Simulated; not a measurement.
# Single-point calculation of Ta$_{24}$SeN$_{29}$ (part 1 of 2)

Ta$_{24}$SeN$_{29}$ (defect cell, 54 atoms in the cell), computed with DFT PBE, scalar-relativistic, plane waves, PAW, spin-polarised.

The structure derives from a Materials Project entry.

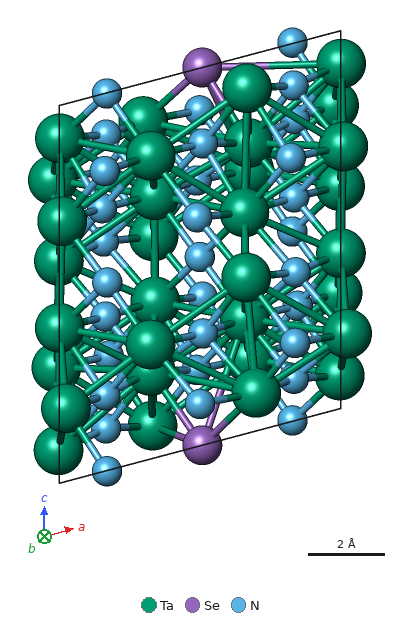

The structure as given in the input (ball-and-stick view of the cell of the calculation, along the b axis). An atom can appear more than once, as a periodic image.

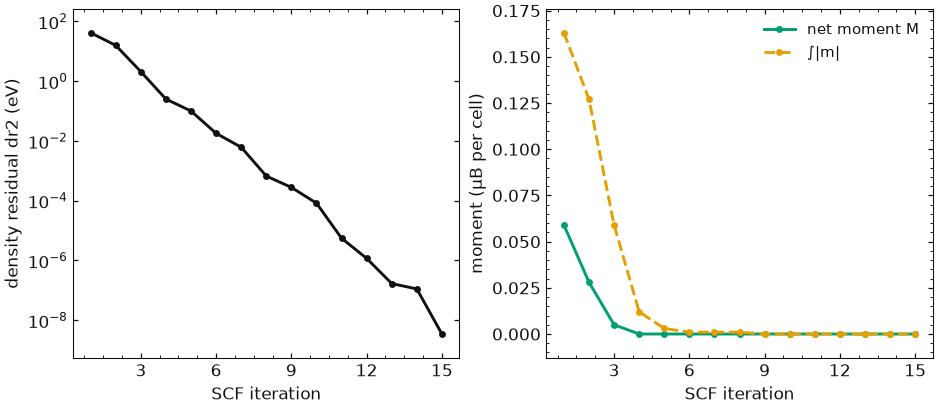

Convergence of the self-consistent field: density residual dr2 and magnetic moment against the SCF iteration. The residual falls at every step. The net moment stays at 0.0 μB per cell, and ∫|m| falls to zero.

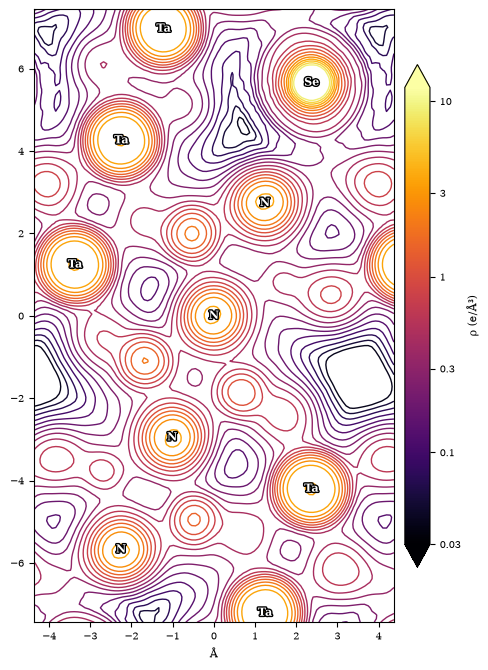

Valence pseudo-density on the (011̄) plane of the calculation cell. Atoms in the plane: Ta, Se and N. Away from the nuclei the density in this plane falls to 0.01 e/Å³ at its lowest. The fields are those of the smooth PAW valence density.

The input that produced these results follows, with the program's output.

The input:
```yaml
crystal:
  lattice:
    - [3.43627, -3.43627, -6.412429]
    - [-3.436271, 3.436271, -6.412429]
    - [6.872541, 6.872541, -4.274953]
  atoms:
    - { symbol: Ta, position: [0.3251125648, 0.5210894036, 0.2327042319], spin: 0.2 }
    - { symbol: Ta, position: [0.3393556227, 0.5267568729, 0.695282044] }
    - { symbol: Ta, position: [0.6741443347, 0.8442827797, 0.1979109784] }
    - { symbol: Ta, position: [0.6748681544, 0.8650659957, 0.6969009323] }
    - { symbol: Ta, position: [0.0233337329, 0.1938708699, 0.1937106987] }
    - { symbol: Ta, position: [0.0098752017, 0.1922029472, 0.6919148862] }
    - { symbol: Ta, position: [0.6997283558, 0.232673815, 0.1011072482], spin: 0.2 }
    - { symbol: Ta, position: [0.6579673492, 0.2736988543, 0.5869636797] }
    - { symbol: Ta, position: [0.9970807507, 0.6078230401, 0.0879262259] }
    - { symbol: Ta, position: [0.9983495441, 0.6197939997, 0.5889251822] }
    - { symbol: Ta, position: [0.3313610841, 0.9454589246, 0.0869265199] }
    - { symbol: Ta, position: [0.3347653803, 0.9390214699, 0.5872527481] }
    - { symbol: Ta, position: [0.6644975259, 0.0612796429, 0.4132568724] }
    - { symbol: Ta, position: [0.6675905883, 0.0548661622, 0.9138387978] }
    - { symbol: Ta, position: [0.001378156, 0.3806766785, 0.4110544256] }
    - { symbol: Ta, position: [0.0020825409, 0.3923691294, 0.9126413286] }
    - { symbol: Ta, position: [0.3408230679, 0.7268531, 0.4139886325] }
    - { symbol: Ta, position: [0.2980330262, 0.7667521709, 0.8998898055], spin: 0.2 }
    - { symbol: Ta, position: [0.9894368173, 0.8080194054, 0.3083349525] }
    - { symbol: Ta, position: [0.9768592798, 0.8061081719, 0.807108184] }
    - { symbol: Ta, position: [0.324200709, 0.1356529022, 0.3031325344] }
    - { symbol: Ta, position: [0.3250823123, 0.1564677518, 0.8026938775] }
    - { symbol: Ta, position: [0.6597359635, 0.4734729404, 0.3056966026] }
    - { symbol: Ta, position: [0.6728935919, 0.4780393883, 0.767666162], spin: 0.2 }
    - { symbol: Se, position: [0.508459062, 0.5090540652, 2.68076e-05], spin: 0.2 }
    - { symbol: "N", position: [0.4994438295, 0.5002704787, 0.5003034791] }
    - { symbol: "N", position: [0.8290514622, 0.8301104934, 0.0023453804] }
    - { symbol: "N", position: [0.8285090449, 0.8361329573, 0.5024888468] }
    - { symbol: "N", position: [0.1692546892, 0.1694339796, -0.0016706783] }
    - { symbol: "N", position: [0.1704400923, 0.1637180811, 0.4978993671] }
    - { symbol: "N", position: [0.1657894359, 0.7580170724, 0.1124493303] }
    - { symbol: "N", position: [0.1583600887, 0.7705107607, 0.6086459349] }
    - { symbol: "N", position: [0.5001686689, 0.0901520757, 0.1111000757] }
    - { symbol: "N", position: [0.4902621119, 0.1002729656, 0.6069688503] }
    - { symbol: "N", position: [0.8338780675, 0.4255564758, 0.1117041196] }
    - { symbol: "N", position: [0.8350895844, 0.4354269193, 0.5916888967] }
    - { symbol: "N", position: [0.5107831654, 0.29193154, 0.2955958556] }
    - { symbol: "N", position: [0.5103783944, 0.2956657926, 0.7985164157] }
    - { symbol: "N", position: [0.8473234766, 0.6215929904, 0.3022462458] }
    - { symbol: "N", position: [0.8373970795, 0.6256455204, 0.7982463031] }
    - { symbol: "N", position: [0.1755648015, 0.9536829042, 0.3025911868] }
    - { symbol: "N", position: [0.1611832295, 0.9767782173, 0.7946019807] }
    - { symbol: "N", position: [0.8383424576, 0.0237988113, 0.205655706] }
    - { symbol: "N", position: [0.8232784478, 0.0462506856, 0.6985443795] }
    - { symbol: "N", position: [0.1635454525, 0.3748223953, 0.2003571587] }
    - { symbol: "N", position: [0.1516706052, 0.378690888, 0.6981815149] }
    - { symbol: "N", position: [0.4875096894, 0.7050591672, 0.2037007271] }
    - { symbol: "N", position: [0.4882158202, 0.7084034171, 0.7049859156] }
    - { symbol: "N", position: [0.1642801743, 0.5647935855, 0.4086625328] }
    - { symbol: "N", position: [0.1665311925, 0.5729983077, 0.8899135054] }
    - { symbol: "N", position: [0.508811097, 0.9002874958, 0.3933623585] }
    - { symbol: "N", position: [0.498250769, 0.9115238052, 0.8885809964] }
    - { symbol: "N", position: [0.8402443723, 0.2297742303, 0.3922858685] }
    - { symbol: "N", position: [0.8329526038, 0.2422334226, 0.8881071533] }
magnetization:
  spin_polarized: true
basis:
  ecutwfc: 420
  fft_grid_basis: typed
kpoints:
  mp_grid: { grid: [2, 2, 1] }
hamiltonian:
  xc: pbe
  pseudopotentials: { kind: paw }
scf:
  occupations: { method: gaussian, width: 0.05 }
output:
  forces: true
  stress: false
  eigenvalues: true
  bader: true
  write_density: true
  volumetric_format: npy
  populations: true
```

Run as:
```bash
dft run input.yaml --threads 8 --pin off --max-ram 16384MiB --backend cpu --events-out ev --progress --plain --runs-dir out
```

What the program printed:
```
Engine: dft, aarch64-unknown-linux-gnu
Pseudopotentials: kind: paw
Pseudopotential: Ta, paw, valence charge 13, recommended cutoff 420 eV (normal), Ta.paw
Pseudopotential: Se, paw, valence charge 16, recommended cutoff 420 eV (normal), Se.paw
Pseudopotential: N, paw, valence charge 5, recommended cutoff 420 eV (normal), N.paw
Functional definition: PBE
  parameter kappa = 0.804
  parameter beta = 0.06672455060314922
  exchange = pbe_x(kappa = kappa, mu = beta*pi^2/3)
  correlation = pbe_c(beta = beta)
Crystal: 54 atoms, lattice volume = 605.741 Å³
Basis set: ecut = 420 eV, 11849 PW (Γ), exchange–correlation on 108×108×144 points (8 copies of the dense FFT grid, shifted against one another)
Bands: 291, of which v1, the nominal top of the filled ones, is band 237 counted from 1 (236 counted from 0)
Symmetry: 1 space group operations
Space group: P1 (ITA 1), of the structure as read, at distance tolerance 8.5e-5 Å
Magnetic group: BNS 1.1 (UNI 1), of the structure as read, at distance tolerance 8.5e-5 Å
k-points: 4
Non-local potential: Ta, projectors of the file, l = 0: 3, l = 1: 2, l = 2: 2, l = 3: 1
Non-local potential: Se, projectors of the file, l = 0: 2, l = 1: 2, l = 2: 3, l = 3: 1
Non-local potential: N, projectors of the file, l = 0: 2, l = 1: 2, l = 2: 1
PAW form: soft (Blöchl's): semilocal exchange-correlation on the pseudo side does not see the compensation charge
PAW one-centre angular grid: Ta, 590 points (default); XC on 64 Gauss nodes
PAW one-centre angular grid: Se, 590 points (default); XC on 64 Gauss nodes
PAW one-centre angular grid: N, 110 points (default); XC on 64 Gauss nodes
Initial density: superposition of atomic densities (chi_scale 0.1, normalization cell, long waves kept (reshape's long-wave potential 0.03 eV rms))
Starting moments: Σ|m| = 1 μB on 5 of 54 sites
Initial wavefunctions: pseudopotential atomic-orbital guess
Functional: x = pbe(κ = 0.804, μ = 0.2195149727645171), c = pbe(β = 0.06672455060314922)
SCF iter   1: F=—  HF=-255041.941441 eV  |F-HF|=—  |Δ(HF+E_count)|=         —  Δρ=3.75e-2 (↑3.75e-2 ↓3.71e-2)  dr2=4.16e1  dr2_m=2.57e-2  M=0.059 μB ∫|m|=0.163 μB  β_m=0.30  ethr=3.10e-3  ⟨swp⟩=6.2  Hψ=8590  notcnv=0  defer=145
Mixer restart at iter 1: flushing history
preconditioner: auto → Kerker (q_TF=auto, 2.618 Å⁻¹)  [metal: Δε(μ)=0.025 eV  Ē_g=10.105 eV  σ=0.050 eV  W_gap=0.27  n_scr=192 (ndim 8)  ℏωp=24.8 eV  f_vac=0.000  D(μ)=13.14/eV (n_scr^D=80)]
spin=Collinear: Kerker preconditioning applied to the charge; magnetization (m = ρ↑ − ρ↓) channel mixes plain (no charge-response kernel on spin).
SCF iter   2: F=—  HF=-255035.504452 eV  |F-HF|=—  |Δ(HF+E_count)|=    6.44e0  Δρ=2.32e-2 (↑2.32e-2 ↓2.28e-2)  dr2=1.57e1  dr2_m=1.35e-2  M=0.028 μB ∫|m|=0.127 μB  β_m=0.49  ethr=3.10e-3  ⟨swp⟩=2.0  Hψ=3564  notcnv=0  defer=374
preconditioner: auto → Resta (q_TF=auto, 2.618 Å⁻¹)  ε∞=7.4  [insulator: Δε(μ)=0.074 eV  Ē_g=9.852 eV  σ=0.050 eV  W_gap=0.70  n_scr=192 (ndim 8)  ℏωp=24.8 eV  f_vac=0.000  D(μ)=8.04/eV (n_scr^D=34)  ε∞_Penn≈7.4]
spin=Collinear: Resta preconditioning applied to the charge; magnetization (m = ρ↑ − ρ↓) channel mixes plain (no charge-response kernel on spin).
SCF iter   3: F=—  HF=-255032.902641 eV  |F-HF|=—  |Δ(HF+E_count)|=    2.60e0  Δρ=9.24e-3 (↑9.15e-3 ↓9.24e-3)  dr2=2.08e0  dr2_m=1.32e-3  M=0.005 μB ∫|m|=0.059 μB  β_m=0.70  ethr=3.10e-3  ⟨swp⟩=2.0  Hψ=3424  notcnv=0  defer=374
SCF iter   4: F=—  HF=-255033.147220 eV  |F-HF|=—  |Δ(HF+E_count)|=   2.45e-1  Δρ=2.30e-3 (↑2.30e-3 ↓2.29e-3)  dr2=2.51e-1  dr2_m=1.32e-5  M=0.000 μB ∫|m|=0.012 μB  β_m=0.81  ethr=4.40e-4  ⟨swp⟩=2.8  Hψ=4422  notcnv=0  defer=384
SCF iter   5: F=—  HF=-255033.175087 eV  |F-HF|=—  |Δ(HF+E_count)|=   2.79e-2  Δρ=1.39e-3 (↑1.39e-3 ↓1.38e-3)  dr2=9.99e-2  dr2_m=2.33e-6  M=-0.000 μB ∫|m|=0.003 μB  β_m=0.80  ethr=5.30e-5  ⟨swp⟩=2.0  Hψ=3430  notcnv=0  defer=384
SCF iter   6: F=—  HF=-255033.179855 eV  |F-HF|=—  |Δ(HF+E_count)|=   4.77e-3  Δρ=5.54e-4 (↑5.50e-4 ↓5.54e-4)  dr2=1.79e-2  dr2_m=3.91e-7  M=-0.000 μB ∫|m|=0.001 μB  β_m=0.90  ethr=2.11e-5  ⟨swp⟩=2.0  Hψ=3230  notcnv=0  defer=384
SCF iter   7: F=—  HF=-255033.186463 eV  |F-HF|=—  |Δ(HF+E_count)|=   6.61e-3  Δρ=3.47e-4 (↑3.47e-4 ↓3.46e-4)  dr2=6.14e-3  dr2_m=4.32e-8  M=0.000 μB ∫|m|=0.001 μB  β_m=0.79  ethr=3.78e-6  ⟨swp⟩=2.0  Hψ=3347  notcnv=0  defer=384
SCF iter   8: F=—  HF=-255033.186814 eV  |F-HF|=—  |Δ(HF+E_count)|=   3.51e-4  Δρ=1.23e-4 (↑1.23e-4 ↓1.21e-4)  dr2=6.66e-4  dr2_m=2.44e-8  M=0.000 μB ∫|m|=0.001 μB  β_m=0.89  ethr=1.30e-6  ⟨swp⟩=2.0  Hψ=4028  notcnv=0  defer=384
SCF iter   9: F=—  HF=-255033.187340 eV  |F-HF|=—  |Δ(HF+E_count)|=   5.25e-4  Δρ=6.79e-5 (↑6.78e-5 ↓6.79e-5)  dr2=2.78e-4  dr2_m=4.77e-9  M=-0.000 μB ∫|m|=0.000 μB  β_m=0.86  ethr=1.41e-7  ⟨swp⟩=2.2  Hψ=3414  notcnv=0  defer=384
SCF iter  10: F=—  HF=-255033.187397 eV  |F-HF|=—  |Δ(HF+E_count)|=   5.72e-5  Δρ=3.34e-5 (↑3.34e-5 ↓3.33e-5)  dr2=8.24e-5  dr2_m=1.04e-9  M=-0.000 μB ∫|m|=0.000 μB  β_m=0.77  ethr=5.87e-8  ⟨swp⟩=2.0  Hψ=4028  notcnv=0  defer=384
SCF iter  11: F=—  HF=-255033.187402 eV  |F-HF|=—  |Δ(HF+E_count)|=   4.95e-6  Δρ=1.26e-5 (↑1.25e-5 ↓1.26e-5)  dr2=5.53e-6  dr2_m=1.51e-10  M=-0.000 μB ∫|m|=0.000 μB  β_m=0.78  ethr=1.74e-8  ⟨swp⟩=2.0  Hψ=3180  notcnv=0  defer=384
SCF iter  12: F=—  HF=-255033.187406 eV  |F-HF|=—  |Δ(HF+E_count)|=   4.63e-6  Δρ=5.85e-6 (↑5.81e-6 ↓5.85e-6)  dr2=1.17e-6  dr2_m=4.13e-11  M=-0.000 μB ∫|m|=0.000 μB  β_m=0.82  ethr=1.17e-9  ⟨swp⟩=2.0  Hψ=4028  notcnv=0  defer=384
SCF iter  13: F=—  HF=-255033.187408 eV  |F-HF|=—  |Δ(HF+E_count)|=   1.26e-6  Δρ=2.29e-6 (↑2.28e-6 ↓2.29e-6)  dr2=1.68e-7  dr2_m=7.42e-12  M=-0.000 μB ∫|m|=0.000 μB  β_m=0.90  ethr=2.46e-10  ⟨swp⟩=2.0  Hψ=4028  notcnv=0  defer=384
SCF iter  14: F=—  HF=-255033.187408 eV  |F-HF|=—  |Δ(HF+E_count)|=   1.46e-7  Δρ=1.76e-6 (↑1.76e-6 ↓1.76e-6)  dr2=1.11e-7  dr2_m=6.11e-13  M=-0.000 μB ∫|m|=0.000 μB  β_m=0.75  ethr=3.55e-11  ⟨swp⟩=2.9  Hψ=4057  notcnv=0  defer=384
SCF iter  15: F=-255033.187408 eV  HF=-255033.187408 eV  |F-HF|=8.44e-10  |Δ(HF+E_count)|=   1.66e-9  Δρ=3.30e-7 (↑3.30e-7 ↓3.30e-7)  dr2=3.44e-9  dr2_m=7.46e-14  M=-0.000 μB ∫|m|=0.000 μB  ethr=2.11e-11  ⟨swp⟩=17.0  Hψ=10831  notcnv=0
SCF 1 converged in 15 iterations: F = -255033.187408 eV  dr2 = 3.44e-9
  greatest PAW one-centre occupation: 1.000 electrons in one spin orbital (limit 2), on the Se atom at site 24 (counted from 0), in its partial waves of l = 2
WARN: the starting moments were not kept: the SCF closed with an absolute magnetisation of 1.0e-6 μB, where they sum to 1 μB in size (5 sites). That is at most 0.1 of that sum. Measured as dr2_m measures the in/out step, that magnetisation stands 1.4e-14 eV from none, at or under the dr2_threshold of 1.0e-7 eV: it is no larger than a step whose dr2_m would equal this threshold. The system may hold no moment; this SCF shows only that its start led to no more than that. To try another start: raise the starting moments (crystal.atoms[].spin, magnetization.per_species, magnetization.initial_magnetization, or on a non-collinear deck that types none of these the spinor_matrix: blocks that start its atoms; where the total moment is fixed, keep their sum and leave initial_magnetization as it is; typed ones take the place of any that the run laid by itself, positive ones on a crystal's lanthanoids without a Hubbard term where scf.initial_density.shell_occupations: [] is typed) or, if the notice of its spin-set hold's release reads "site moments contracting" or "site moments show no strong build", lengthen the hold (scf.mixing.spin_hold: { on: { confirm: 4 } }). Each may lead to a state that holds a moment. A second SCF, from the converged charge density, with the starting moments and any scf.initial_density.shell_occupations laid on it anew, would have followed, and was not run: the deck does not ask for one (magnetization.retry_lost_moments is false, the default). To let it run, set magnetization.retry_lost_moments: true and run the deck again, where that key's refused combinations let it; where memory then withholds it, that run's warning says so.
SCF converged after 15 iterations
Magnetization: -0.0000 μB (236.5000 up, 236.5000 down)
Absolute magnetization: 0.0000 μB (∫|ρ↑−ρ↓|, with the PAW one-centre terms)
Spin contamination: 0.0000 ħ² per cell (⟨S²⟩ above its minimum at these occupations)
Per-site moments (μB) at R_I (Å): [(-9.346863569149724e-9, 0.8159472080178408), (8.806091746950613e-9, 0.8666230863359589), (4.97872888410585e-9, 0.8546206119827012), (1.3268231754044594e-8, 0.861180595748936), (-5.21589045806704e-9, 0.854839206670355), (-2.5959263771881974e-9, 0.8426550913504685), (-1.13738707746447e-8, 0.8129627339826969), (-9.158632555987647e-9, 0.846978191642), (8.447458658530307e-10, 0.8543827697343169), (6.245067693369034e-9, 0.8479639142569384), (-2.54994650991831e-9, 0.8515875970661376), (-4.0978437993746394e-9, 0.8581796890893564), (-8.399554018608699e-10, 0.8582334129847851), (-1.8409128106805493e-9, 0.8517256101157122), (7.589758946613239e-9, 0.848949795958265), (-6.504294032971545e-10, 0.8541465663944028), (-8.425287558716408e-9, 0.8466213709623059), (-1.2684330107778878e-8, 0.8134808672238554), (-2.0565244279635094e-9, 0.8428670322929299), (-2.31514037461949e-9, 0.8553279270084707), (1.1466156929381542e-8, 0.8618051347448534), (3.6335198382208373e-9, 0.8548447908846484), (1.1208205902934506e-8, 0.8657301518510423), (-1.1051179992684084e-8, 0.8163087914804072), (-3.9760857674767245e-9, 1.012210821738153), (-1.83791904062442e-8, 0.8466213709623059), (-1.3759100099740116e-8, 0.8517256101157122), (-2.361919215462183e-8, 0.8486679144444983), (-1.1476680654552874e-8, 0.8515875970661376), (-1.8857618584074715e-8, 0.848949795958265), (2.3794090441409773e-8, 0.8874293759519768), (-9.262241634627143e-9, 0.8605314945364647), (4.324695083352902e-9, 0.8785781517630857), (-3.174610070882489e-9, 0.8708347994423851), (1.802288126060388e-9, 0.8779079452795917), (1.9528828530025795e-8, 0.8163087914804072), (2.072981475995348e-8, 0.8689590272339056), (7.64678371500462e-9, 0.856128050064867), (-1.4685419803887117e-8, 0.8845763748204823), (6.101883738175426e-9, 0.8665077350121313), (-8.718933103522948e-9, 0.8715902095913436), (1.6397747193496902e-8, 0.8134808672238554), (1.6364758084077483e-8, 0.8129627339826969), (-1.0988260510322236e-8, 0.8721646318915866), (5.388809531091349e-9, 0.8655117000356846), (-1.34836009726252e-8, 0.8843105885784149), (4.689155977763397e-9, 0.8573271008364919), (2.270947968636501e-8, 0.8691742889734616), (2.0753166519942126e-8, 0.8159472080178408), (5.691033440206561e-9, 0.8780394459831725), (-3.683151594841433e-9, 0.8707373556246553), (1.209910433669679e-9, 0.8790328467025396), (-9.945597429460571e-9, 0.862007731382405), (2.6771177626924437e-8, 0.8892132477522257)]
Free energy (F): -255033.187408 eV
Harris-Foulkes:  -255033.187408 eV  (|F-HF|=8.44e-10)
Internal energy: -255033.183233 eV  (E = F + TS)
E sigma→0 (E₀):  -255033.185321 eV
Entropy (-TS):   -0.004174 eV (-0.077 meV/atom)
Fermi energy:    18.494248 eV
--- Per-component energies (eV) ---
  E_band       = -2258.269724
  E_kinetic    = 12783.619210
  E_local      = -21114.928510  (includes V_loc(G=0)·N_el)
  E_nonlocal   = 1078.172675
  E_hartree    = 7659.306899
  E_xc         = -7128.100544
  E_vxc        = -7262.331031  (∫ρ·V_xc dr)
  E_paw        = -207132.043696  (= ΣΔE_a)
  E_vpaw       = -3061.422621  (= ΣTr[D̂ρ^β])
  E_aug_tail   = 0.006000  (compensation charges beyond the density's cutoff)
  E_ewald      = -41179.215267
  E_smearing   = -0.004174  (= −TS)
  E_closure    = -0.000000  (closes the sum)
  Σ components = -255033.187408   (vs F -255033.187408, Δ=0.00e0)
```

Run time: the run behind this (54 atoms in its input) took 3.8 min (wall time) on 8 threads of Arm Neoverse N1, with a peak memory of 5.2 GiB. The host was shared with other jobs. The program was a development build.
